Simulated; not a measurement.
**Charge state −1 of H_i (8-fold void) in SiO2 (P3_121)**

Aim: the structure, spin and electronic states of H_i (8-fold void) in SiO2 (P3_121) with charge −1. The model is a cell of 72 host atoms with 1 H put in.

Program: an electronic-structure code. Level of theory: plane-wave PAW DFT, r2SCAN; relaxation and single points of a defect supercell at fixed charge in a uniform background. Results are calculated unless marked as measured.

**1. The starting structure**

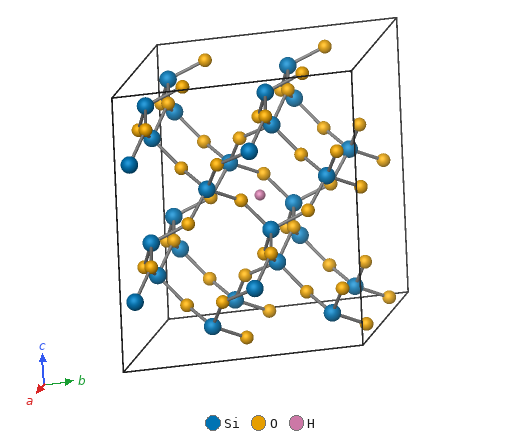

Start, viewed slightly off an axis; silicon blue, oxygen orange, hydrogen pink. Some periodic images of atoms are drawn too.

The cell holds 73 atoms: 24 Si, 48 O and 1 H. Cell: a = 9.842 Å, b = 9.842 Å, c = 10.833 Å, α = 90.0°, β = 90.0°, γ = 120.0°. It derives from SiO2 (space group P3_121). Nearest the centre at fractional (1.000, 0.173, 0.083): H73 at 0.00 Å, O54 at 2.26 Å, O6 at 2.26 Å, O59 at 2.27 Å, O7 at 2.27 Å, O13 at 2.39 Å, O44 at 2.39 Å, Si1 at 2.47 Å. The cell carries charge −1.

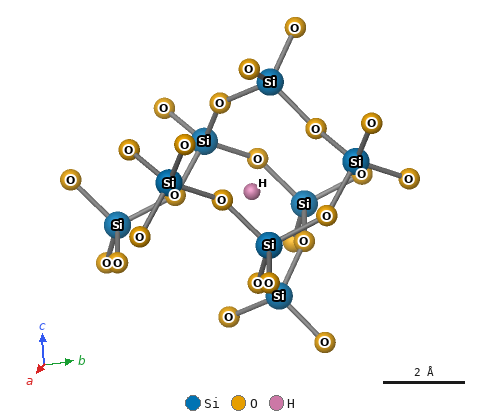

The atoms within 5 Å of the centre.

Screening for the image-charge correction: ε∞ = (2.49, 2.49, 2.52), ε0 = (4.62, 4.62, 4.85), from a response run on this crystal (DFPT, PBEsol) at that run's own cell.

The cell's shortest repeat is 9.8 Å.

**2. Relaxing the atoms, r2SCAN**

Random displacements of about 0.05 Å break the site symmetry at the start, so that the relaxation can reach a distorted minimum if there is one. Forces are taken at one point at (¼, ¼, ¼). The cell holds 1 electron more than the neutral one, with a uniform background that keeps it neutral on the whole.

Input file qm1.relax/input.yaml:

```yaml
crystal:
  lattice:
    - [9.84193665, 0.0, 0.0]
    - [-4.92096833, 8.52336716, 0.0]
    - [0.0, 0.0, 10.83277953]
  atoms:
    - { symbol: Si, position: [0.26550371, 0.26550371, 0.0] }
    - { symbol: Si, position: [0.0, 0.23449629, 0.33333333] }
    - { symbol: Si, position: [0.23449629, 0.0, 0.16666667] }
    - { symbol: O, position: [0.13450311, 0.20661616, 0.39230571] }
    - { symbol: O, position: [0.29338384, 0.42788695, 0.05897237] }
    - { symbol: O, position: [0.07211305, 0.36549689, 0.22563904] }
    - { symbol: O, position: [0.20661616, 0.13450311, 0.10769429] }
    - { symbol: O, position: [0.36549689, 0.07211305, 0.27436096] }
    - { symbol: O, position: [0.42788695, 0.29338384, 0.44102763] }
    - { symbol: Si, position: [0.26550371, 0.26550371, 0.5] }
    - { symbol: Si, position: [0.0, 0.23449629, 0.83333333] }
    - { symbol: Si, position: [0.23449629, 0.0, 0.66666667] }
    - { symbol: O, position: [0.13450311, 0.20661616, 0.89230571] }
    - { symbol: O, position: [0.29338384, 0.42788695, 0.55897237] }
    - { symbol: O, position: [0.07211305, 0.36549689, 0.72563904] }
    - { symbol: O, position: [0.20661616, 0.13450311, 0.60769429] }
    - { symbol: O, position: [0.36549689, 0.07211305, 0.77436096] }
    - { symbol: O, position: [0.42788695, 0.29338384, 0.94102763] }
    - { symbol: Si, position: [0.26550371, 0.76550371, 0.0] }
    - { symbol: Si, position: [0.0, 0.73449629, 0.33333333] }
    - { symbol: Si, position: [0.23449629, 0.5, 0.16666667] }
    - { symbol: O, position: [0.13450311, 0.70661616, 0.39230571] }
    - { symbol: O, position: [0.29338384, 0.92788695, 0.05897237] }
    - { symbol: O, position: [0.07211305, 0.86549689, 0.22563904] }
    - { symbol: O, position: [0.20661616, 0.63450311, 0.10769429] }
    - { symbol: O, position: [0.36549689, 0.57211305, 0.27436096] }
    - { symbol: O, position: [0.42788695, 0.79338384, 0.44102763] }
    - { symbol: Si, position: [0.26550371, 0.76550371, 0.5] }
    - { symbol: Si, position: [0.0, 0.73449629, 0.83333333] }
    - { symbol: Si, position: [0.23449629, 0.5, 0.66666667] }
    - { symbol: O, position: [0.13450311, 0.70661616, 0.89230571] }
    - { symbol: O, position: [0.29338384, 0.92788695, 0.55897237] }
    - { symbol: O, position: [0.07211305, 0.86549689, 0.72563904] }
    - { symbol: O, position: [0.20661616, 0.63450311, 0.60769429] }
    - { symbol: O, position: [0.36549689, 0.57211305, 0.77436096] }
    - { symbol: O, position: [0.42788695, 0.79338384, 0.94102763] }
    - { symbol: Si, position: [0.76550371, 0.26550371, 0.0] }
    - { symbol: Si, position: [0.5, 0.23449629, 0.33333333] }
    - { symbol: Si, position: [0.73449629, 0.0, 0.16666667] }
    - { symbol: O, position: [0.63450311, 0.20661616, 0.39230571] }
    - { symbol: O, position: [0.79338384, 0.42788695, 0.05897237] }
    - { symbol: O, position: [0.57211305, 0.36549689, 0.22563904] }
    - { symbol: O, position: [0.70661616, 0.13450311, 0.10769429] }
    - { symbol: O, position: [0.86549689, 0.07211305, 0.27436096] }
    - { symbol: O, position: [0.92788695, 0.29338384, 0.44102763] }
    - { symbol: Si, position: [0.76550371, 0.26550371, 0.5] }
    - { symbol: Si, position: [0.5, 0.23449629, 0.83333333] }
    - { symbol: Si, position: [0.73449629, 0.0, 0.66666667] }
    - { symbol: O, position: [0.63450311, 0.20661616, 0.89230571] }
    - { symbol: O, position: [0.79338384, 0.42788695, 0.55897237] }
    - { symbol: O, position: [0.57211305, 0.36549689, 0.72563904] }
    - { symbol: O, position: [0.70661616, 0.13450311, 0.60769429] }
    - { symbol: O, position: [0.86549689, 0.07211305, 0.77436096] }
    - { symbol: O, position: [0.92788695, 0.29338384, 0.94102763] }
    - { symbol: Si, position: [0.76550371, 0.76550371, 0.0] }
    - { symbol: Si, position: [0.5, 0.73449629, 0.33333333] }
    - { symbol: Si, position: [0.73449629, 0.5, 0.16666667] }
    - { symbol: O, position: [0.63450311, 0.70661616, 0.39230571] }
    - { symbol: O, position: [0.79338384, 0.92788695, 0.05897237] }
    - { symbol: O, position: [0.57211305, 0.86549689, 0.22563904] }
    - { symbol: O, position: [0.70661616, 0.63450311, 0.10769429] }
    - { symbol: O, position: [0.86549689, 0.57211305, 0.27436096] }
    - { symbol: O, position: [0.92788695, 0.79338384, 0.44102763] }
    - { symbol: Si, position: [0.76550371, 0.76550371, 0.5] }
    - { symbol: Si, position: [0.5, 0.73449629, 0.83333333] }
    - { symbol: Si, position: [0.73449629, 0.5, 0.66666667] }
    - { symbol: O, position: [0.63450311, 0.70661616, 0.89230571] }
    - { symbol: O, position: [0.79338384, 0.92788695, 0.55897237] }
    - { symbol: O, position: [0.57211305, 0.86549689, 0.72563904] }
    - { symbol: O, position: [0.70661616, 0.63450311, 0.60769429] }
    - { symbol: O, position: [0.86549689, 0.57211305, 0.77436096] }
    - { symbol: O, position: [0.92788695, 0.79338384, 0.94102763] }
    - { symbol: H, position: [1.0, 0.173454, 0.083333] }
  host:
    repeats: [2, 2, 2]
    atoms:
      - { symbol: Si, position: [0.53100741, 0.53100741, 0.0] }
      - { symbol: Si, position: [0.0, 0.46899259, 0.66666667] }
      # ... 7 more atoms of the perfect host
total_charge: -1
basis:
  ecutwfc: 500
  xc_grid: 2
hamiltonian:
  xc: r2scan
kpoints:
  mp_grid: { grid: [1, 1, 1], shift: [0.25, 0.25, 0.25] }
scf:
  occupations: { method: fixed }
  max_iter: 80
output:
  forces: true
  charged_corrections:
    epsilon: [2.49, 2.49, 2.52]
    static_epsilon: [4.62, 4.62, 4.85]
    defect_position: [1.0, 0.173454, 0.083333]
relax:
  f_tol: 0.02
  max_steps: 80
  random_displacement: { amplitude: 0.05, seed: 4831 }
checkpoint:
  write: "../qm1.relax.run"
  compress: false
  write_wavefunctions: true
  write_every: 100000
```

On the command line:

```console
dft run input.yaml --threads 4 --pin off --max-ram 7536MiB --backend cpu --events-out ev --progress --plain --runs-dir out
```

Numbers of over 12 decimals in the logs are rounded to 6 here.

Log:

```text
[... repeated set-up lines and file paths are left out, and long positions are rounded to six places ...]
Engine: dft, aarch64-unknown-linux-gnu
Pseudopotentials: kind: paw
Pseudopotential: Si, paw, valence charge 4, recommended cutoff 500 eV (meta_gga), Si.paw
Pseudopotential: O, paw, valence charge 6, recommended cutoff 500 eV (meta_gga), O.paw
Pseudopotential: H, paw, valence charge 1, recommended cutoff 500 eV (meta_gga), H.paw
Functional definition: r2SCAN
  parameter k0 = 0.174
  parameter k1 = 0.065
  parameter a1 = 4.9479
  exchange = r2scan_x(k0 = k0, k1 = k1, a1 = a1)
  correlation = r2scan_c
Crystal: 73 atoms, lattice volume = 908.723 Å³
Basis set: ecut = 500 eV, 23025 PW (Γ), exchange–correlation on 144×144×160 points (8 copies of the dense FFT grid, shifted against one another)
Bands: 266, of which v1, the nominal top of the filled ones, is band 193 counted from 1 (192 counted from 0)
Symmetry: 1 space group operations
k-points: 1
Non-local potential: Si, projectors of the file, l = 0: 2, l = 1: 2, l = 2: 2
Non-local potential: O, projectors of the file, l = 0: 2, l = 1: 2, l = 2: 1
Non-local potential: H, projectors of the file, l = 0: 2, l = 1: 1
PAW form: soft (Blöchl's): semilocal exchange-correlation on the pseudo side does not see the compensation charge
PAW frozen core: Si, regenerated for the run's functional (the file was generated under x = pbe(κ = 0.804, μ = 0.219515), c = pbe(β = 0.066725))
PAW frozen core: O, regenerated for the run's functional (the file was generated under x = pbe(κ = 0.804, μ = 0.219515), c = pbe(β = 0.066725))
PAW one-centre angular grid: Si, 302 points (default); XC on 160 Gauss nodes
PAW one-centre angular grid: O, 302 points (default); XC on 160 Gauss nodes
PAW one-centre angular grid: H, 302 points (default); XC on 160 Gauss nodes
Initial density: superposition of atomic densities (neutral atoms scaled as one to the charged cell's electrons: chi_scale 0, normalization atom), corrected by the library's trained network
Initial wavefunctions: pseudopotential atomic-orbital guess
Functional: x = r2scan, c = r2scan; τ floored in thin density (d = 2e-4 eV/Å³)
SCF iter   1: F=—  HF=-42723.788345 eV  |F-HF|=—  |Δ(HF+E_count)|=         —  Δρ=1.58e-2  dr2=4.86e0  dr2_τ=6.06e0  ethr=1.77e-3  ⟨swp⟩=4.0  Hψ=965  notcnv=0  defer=71
preconditioner: auto → Resta (q_TF=auto, 2.365 Å⁻¹)  ε∞=2.8  [insulator: Δε(μ)=3.896 eV  Ē_g=18.157 eV  n_scr=212 (ndim 8)  ℏωp=24.2 eV  f_vac=0.109  ε∞_Penn≈2.8]
SCF iter   2: F=—  HF=-42724.493141 eV  |F-HF|=—  |Δ(HF+E_count)|=   7.05e-1  Δρ=7.58e-3  dr2=1.18e0  dr2_τ=1.04e-2  ethr=1.26e-3  ⟨swp⟩=3.0  Hψ=434  notcnv=0  defer=69
SCF iter   3: F=—  HF=-42724.258814 eV  |F-HF|=—  |Δ(HF+E_count)|=   2.34e-1  Δρ=6.31e-3  dr2=5.51e-1  dr2_τ=1.26e-2  ethr=3.07e-4  ⟨swp⟩=4.0  Hψ=492  notcnv=0  defer=71
SCF iter   4: F=—  HF=-42724.191023 eV  |F-HF|=—  |Δ(HF+E_count)|=   6.78e-2  Δρ=1.22e-3  dr2=3.68e-2  dr2_τ=1.19e-3  ethr=1.43e-4  ⟨swp⟩=2.0  Hψ=277  notcnv=0  defer=71
SCF iter   5: F=—  HF=-42724.188281 eV  |F-HF|=—  |Δ(HF+E_count)|=   2.74e-3  Δρ=6.80e-4  dr2=9.44e-3  dr2_τ=9.26e-5  ethr=9.54e-6  ⟨swp⟩=2.0  Hψ=207  notcnv=0  defer=71
SCF iter   6: F=—  HF=-42724.188189 eV  |F-HF|=—  |Δ(HF+E_count)|=   9.15e-5  Δρ=3.19e-4  dr2=1.73e-3  dr2_τ=3.55e-5  ethr=2.45e-6  ⟨swp⟩=3.0  Hψ=350  notcnv=0  defer=71
SCF iter   7: F=—  HF=-42724.187928 eV  |F-HF|=—  |Δ(HF+E_count)|=   2.61e-4  Δρ=1.12e-4  dr2=2.10e-4  dr2_τ=1.94e-6  ethr=4.49e-7  ⟨swp⟩=2.0  Hψ=344  notcnv=0  defer=71
SCF iter   8: F=—  HF=-42724.187899 eV  |F-HF|=—  |Δ(HF+E_count)|=   2.89e-5  Δρ=2.73e-5  dr2=1.49e-5  dr2_τ=1.86e-7  ethr=5.45e-8  ⟨swp⟩=4.0  Hψ=424  notcnv=0  defer=71
SCF iter   9: F=-42724.187896 eV  HF=-42724.187897 eV  |F-HF|=8.49e-7  |Δ(HF+E_count)|=   2.16e-6  Δρ=9.30e-6  dr2=1.21e-6  dr2_τ=3.82e-8  ethr=2.59e-9  ⟨swp⟩=5.0  Hψ=654  notcnv=0
SCF 1 converged in 9 iterations: F = -42724.187896 eV  dr2 = 1.21e-6
  greatest PAW one-centre occupation: 0.877 electrons in one spin orbital (limit 2), on the O atom at site 6 (counted from 0), in its partial waves of l = 0
relax step   1: F+E_penalty+E_count = -42724.18789631 eV  Δ(F+E_penalty+E_count) = +0.000e0 eV  max|allowed force component| = 4.734e0 eV/Å  Δτ_max = 0.0000 Å  (9 SCF iters, dr2 threshold 1.00e-5 eV, accepted)
[... the SCF cycles and remarks between the steps are left out from here to the last step ...]
relax step   2: F+E_penalty+E_count = -42726.66341944 eV  Δ(F+E_penalty+E_count) = -2.476e0 eV  max|allowed force component| = 4.141e0 eV/Å  Δτ_max = 0.1949 Å  (6 SCF iters, dr2 threshold 1.00e-4 eV, accepted)
relax step   3: F+E_penalty+E_count = -42728.64163772 eV  Δ(F+E_penalty+E_count) = -1.978e0 eV  max|allowed force component| = 1.611e0 eV/Å  Δτ_max = 0.1988 Å  (6 SCF iters, dr2 threshold 1.00e-4 eV, accepted)
relax step   4: F+E_penalty+E_count = -42729.13659028 eV  Δ(F+E_penalty+E_count) = -4.950e-1 eV  max|allowed force component| = 5.236e-1 eV/Å  Δτ_max = 0.1454 Å  (6 SCF iters, dr2 threshold 1.00e-4 eV, accepted)
relax step   5: F+E_penalty+E_count = -42729.26631886 eV  Δ(F+E_penalty+E_count) = -1.297e-1 eV  max|allowed force component| = 6.187e-1 eV/Å  Δτ_max = 0.1930 Å  (6 SCF iters, dr2 threshold 2.89e-5 eV, accepted)
relax step   6: F+E_penalty+E_count = -42729.36312009 eV  Δ(F+E_penalty+E_count) = -9.680e-2 eV  max|allowed force component| = 8.533e-1 eV/Å  Δτ_max = 0.1984 Å  (5 SCF iters, dr2 threshold 4.04e-5 eV, accepted)
relax step   7: F+E_penalty+E_count = -42729.58416631 eV  Δ(F+E_penalty+E_count) = -2.210e-1 eV  max|allowed force component| = 1.286e0 eV/Å  Δτ_max = 0.1949 Å  (6 SCF iters, dr2 threshold 1.00e-4 eV, accepted)
relax step   8: F+E_penalty+E_count = -42729.58265010 eV  Δ(F+E_penalty+E_count) = +1.516e-3 eV  max|allowed force component| = 3.604e0 eV/Å  Δτ_max = 0.1934 Å  (6 SCF iters, dr2 threshold 1.00e-4 eV, rejected (line search))
relax step   9: F+E_penalty+E_count = -42729.89714807 eV  Δ(F+E_penalty+E_count) = -3.130e-1 eV  max|allowed force component| = 5.490e-1 eV/Å  Δτ_max = 0.0941 Å  (8 SCF iters, accepted)
relax step  10: F+E_penalty+E_count = -42730.03683070 eV  Δ(F+E_penalty+E_count) = -1.397e-1 eV  max|allowed force component| = 2.586e-1 eV/Å  Δτ_max = 0.1000 Å  (6 SCF iters, dr2 threshold 5.49e-5 eV, accepted)
relax step  11: F+E_penalty+E_count = -42730.10084827 eV  Δ(F+E_penalty+E_count) = -6.402e-2 eV  max|allowed force component| = 1.592e-1 eV/Å  Δτ_max = 0.1500 Å  (7 SCF iters, dr2 threshold 1.22e-5 eV, accepted)
relax step  12: F+E_penalty+E_count = -42730.11164720 eV  Δ(F+E_penalty+E_count) = -1.080e-2 eV  max|allowed force component| = 2.066e-1 eV/Å  Δτ_max = 0.2000 Å  (7 SCF iters, dr2 threshold 5.62e-6 eV, accepted)
relax step  13: F+E_penalty+E_count = -42730.11730534 eV  Δ(F+E_penalty+E_count) = -5.658e-3 eV  max|allowed force component| = 2.408e-1 eV/Å  Δτ_max = 0.0508 Å  (6 SCF iters, dr2 threshold 1.62e-5 eV, accepted)
relax step  14: F+E_penalty+E_count = -42730.12206131 eV  Δ(F+E_penalty+E_count) = -4.756e-3 eV  max|allowed force component| = 3.625e-2 eV/Å  Δτ_max = 0.0209 Å  (4 SCF iters, dr2 threshold 5.80e-5 eV, accepted)
relax step  15: F+E_penalty+E_count = -42730.12207174 eV  Δ(F+E_penalty+E_count) = -1.042e-5 eV  max|allowed force component| = 3.549e-2 eV/Å  Δτ_max = 0.0000 Å  (5 SCF iters, accepted)
SCF iter   1: F=—  HF=-42730.120998 eV  |F-HF|=—  |Δ(HF+E_count)|=         —  Δρ=4.15e-4  dr2=9.49e-4  dr2_τ=1.30e-2  ethr=2.59e-6  ⟨swp⟩=5.0  Hψ=529  notcnv=0  defer=71
SCF iter   2: F=—  HF=-42730.121536 eV  |F-HF|=—  |Δ(HF+E_count)|=   5.38e-4  Δρ=2.45e-4  dr2=3.61e-4  dr2_τ=1.61e-5  ethr=2.46e-7  ⟨swp⟩=2.0  Hψ=448  notcnv=0  defer=71
SCF iter   3: F=—  HF=-42730.121478 eV  |F-HF|=—  |Δ(HF+E_count)|=   5.75e-5  Δρ=7.89e-5  dr2=3.47e-5  dr2_τ=6.55e-6  ethr=9.34e-8  ⟨swp⟩=2.0  Hψ=364  notcnv=0  defer=69
SCF iter   4: F=—  HF=-42730.122237 eV  |F-HF|=—  |Δ(HF+E_count)|=   7.59e-4  Δρ=3.55e-5  dr2=5.91e-6  dr2_τ=6.07e-7  ethr=8.98e-9  ⟨swp⟩=2.0  Hψ=345  notcnv=0  defer=69
SCF iter   5: F=—  HF=-42730.122238 eV  |F-HF|=—  |Δ(HF+E_count)|=   1.27e-6  Δρ=1.17e-5  dr2=9.84e-7  dr2_τ=1.72e-7  ethr=1.53e-9  ⟨swp⟩=2.0  Hψ=361  notcnv=0  defer=69
SCF iter   6: F=—  HF=-42730.122238 eV  |F-HF|=—  |Δ(HF+E_count)|=   2.03e-7  Δρ=4.10e-6  dr2=1.07e-7  dr2_τ=8.41e-9  ethr=2.55e-10  ⟨swp⟩=2.0  Hψ=364  notcnv=0  defer=69
SCF iter   7: F=-42730.122238 eV  HF=-42730.122238 eV  |F-HF|=2.10e-9  |Δ(HF+E_count)|=   2.36e-8  Δρ=8.38e-7  dr2=4.66e-9  dr2_τ=7.01e-10  ethr=2.59e-11  ⟨swp⟩=4.0  Hψ=789  notcnv=0
SCF 16 converged in 7 iterations: F = -42730.122238 eV  dr2 = 4.66e-9
relax step  16: F+E_penalty+E_count = -42730.12223810 eV  Δ(F+E_penalty+E_count) = -1.664e-4 eV  max|allowed force component| = 8.713e-3 eV/Å  Δτ_max = 0.0063 Å  (7 SCF iters, accepted)
NSCF: frozen V_eff on 1 k-points
the band table was solved once a step of the walk had ended and its energy, with any forces and stress, was formed, with the checks that follow a solve (1422 applications of the Hamiltonian). They found nothing against the state; [...]
iter 1 solved again at ethr=1.26e-12 eV; its pass at ethr=3.10e-3 eV (dr2=4.88e-9 eV) is discarded
SCF iter   1: F=—  HF=-42730.122238 eV  |F-HF|=—  |Δ(HF+E_count)|=         —  Δρ=8.37e-7  dr2=4.66e-9  dr2_τ=6.99e-10  ethr=1.26e-12  ⟨swp⟩=2.0  Hψ=931  notcnv=0
SCF iter   2: F=-42730.122238 eV  HF=-42730.122238 eV  |F-HF|=3.35e-10  |Δ(HF+E_count)|=  4.29e-10  Δρ=2.08e-7  dr2=4.94e-10  dr2_τ=1.17e-10  ethr=1.21e-12  ⟨swp⟩=3.0  Hψ=609  notcnv=0
SCF 17 converged in 2 iterations: F = -42730.122238 eV  dr2 = 4.94e-10
NSCF: frozen V_eff on 1 k-points
the band table was solved once a step of the walk had ended and its energy, with any forces and stress, was formed, with the checks that follow a solve (889 applications of the Hamiltonian). They found nothing against the state; [...]
SCF converged after 2 iterations
Free energy (F): -42730.122238 eV
Harris-Foulkes:  -42730.122238 eV  (|F-HF|=3.35e-10)
Internal energy: -42730.122238 eV  (E = F + TS)
E sigma→0 (E₀):  -42730.122238 eV
Fermi energy:    4.368441 eV
--- Per-component energies (eV) ---
  E_band       = -1912.071275
  E_kinetic    = 9754.634546
  E_local      = -23629.072304  (includes V_loc(G=0)·N_el)
  E_nonlocal   = 2836.159576
  E_hartree    = 8510.387183
  E_xc         = -4823.368425
  E_vxc        = -6384.916784  (∫ρ·V_xc dr)
  E_paw        = -20205.975445  (= ΣΔE_a)
  E_vpaw       = -1909.714030  (= ΣTr[D̂ρ^β])
  E_aug_tail   = 0.050147  (compensation charges beyond the density's cutoff)
  E_vtau       = 400.013204  (kinetic-family band-sum trace: ∫τ·v_τ [+ j·A + Jᵃ·Aᵃ] dr)
  E_ewald      = -15169.569960
  E_core_change = -3.367556  (= ΣΔE_core)
  E_smearing   = -0.000000  (= −TS)
  E_closure    = -0.000000  (closes the sum)
  E_deformation_potential = -11.912070  (in the stress; not in F)
  Σ components = -42730.122238   (vs F -42730.122238, Δ=0.00e0)
--- Forces (eV/Å), atoms counted from 1 ---
  atom   1  Si     0.00300675    -0.00230056     0.00509247
  atom   2  Si     0.00293089     0.00147066    -0.00204562
  [... 2 atoms left out ...]
  atom   5  O      0.00093075    -0.00010660    -0.00134748
  atom   6  O      0.00064915     0.00232590     0.00112266
  atom   7  O      0.00422070     0.00036036     0.00248632
  [... 5 atoms left out ...]
  atom  13  O      0.00024479     0.00230021    -0.00835042
  [... 25 atoms left out ...]
  atom  39  Si    -0.00102302    -0.00015614     0.00382462
  [... 4 atoms left out ...]
  atom  44  O     -0.00082848    -0.00176873    -0.00089713
  [... 9 atoms left out ...]
  atom  54  O     -0.00157652    -0.00006292    -0.00504067
  [... 4 atoms left out ...]
  atom  59  O      0.00221907     0.00067696     0.00168478
  [... 13 atoms left out ...]
  atom  73  H     -0.00874371    -0.00140922     0.00528985
  max |Σ_I F_I| component: 5.16e-3 eV/Å
--- Charged-cell corrections in eV (Makov–Payne, q = -1.000 e, ε = [4.620, 4.620, 4.850]) ---
  F (periodic)     = -42730.122238  (uncorrected; the corrections below are reported, never added to it)
  E_corr1          = +0.449638  (monopole, q²α_M/2ε̄L, of the cell on which ε is isotropic)
  F Makov-Payne    = -42729.672600  (F + E_corr1; no measured alignment; for a localised charge, not one spread in a band: unchecked)
  no potential alignment in this run, which stands beside a crystal: run the host's input off dft write-host-input, and read the two finished runs by dft place-levels (neither reads a slab, a wire or a sheet, whose cell leaves a vacuum)
--- Band table (eV) ---
  k-point 0: bands = ["-18.2490", "-18.0844", "-18.0706", "-18.0274", [... 258 left out ...] "15.0108", "15.0536", "15.1016", "15.1556"]
--- Relaxed structure (16 steps of the walk, 15 accepted, 0 SCFs on fresh bases) ---
  F+E_penalty+E_count = -42730.12223810 eV   max|allowed force component| = 8.713e-3 eV/Å
  atoms:
    - { symbol: Si, position: [0.222935, 0.257559, 0.012264] }
    - { symbol: Si, position: [0.002271, 0.240696, 0.334520] }
    [... 2 atoms left out ...]
    - { symbol: O, position: [0.302535, 0.442040, 0.065112] }
    - { symbol: O, position: [0.074264, 0.383471, 0.237759] }
    - { symbol: O, position: [0.230573, 0.140569, 0.120211] }
    [... 5 atoms left out ...]
    - { symbol: O, position: [0.143032, 0.219842, 0.868497] }
    [... 25 atoms left out ...]
    - { symbol: Si, position: [0.739717, 0.005598, 0.163830] }
    [... 4 atoms left out ...]
    - { symbol: O, position: [0.869843, 0.080207, 0.271716] }
    [... 9 atoms left out ...]
    - { symbol: O, position: [0.917066, 0.298421, 0.919895] }
    [... 4 atoms left out ...]
    - { symbol: O, position: [0.787702, 0.920744, 0.059433] }
    [... 13 atoms left out ...]
    - { symbol: H, position: [1.061356, 0.211502, 0.061921] }
```

The job ended after 3.6 min (4 threads of Arm Neoverse V2, shared host; peak memory 2.1 GiB).

(Part 1 of 2 ends here.)

[Logs are printed without paths, hosts, clocks, repeated set-up lines and the standing remarks that a program may print on its own settings, such as how far it seeks lower states.]

[Hosts, paths, dates, database ids (printed as entryN), source tags and the programs' standing remarks are cut or masked in the printed files.]

[A defect's name tells the site on which it was built; relaxed atoms can leave that site.]

[For some hosts the program warned that the k-mesh of the response run may be too coarse for force constants and the static dielectric constant; such warnings are not shown here.]
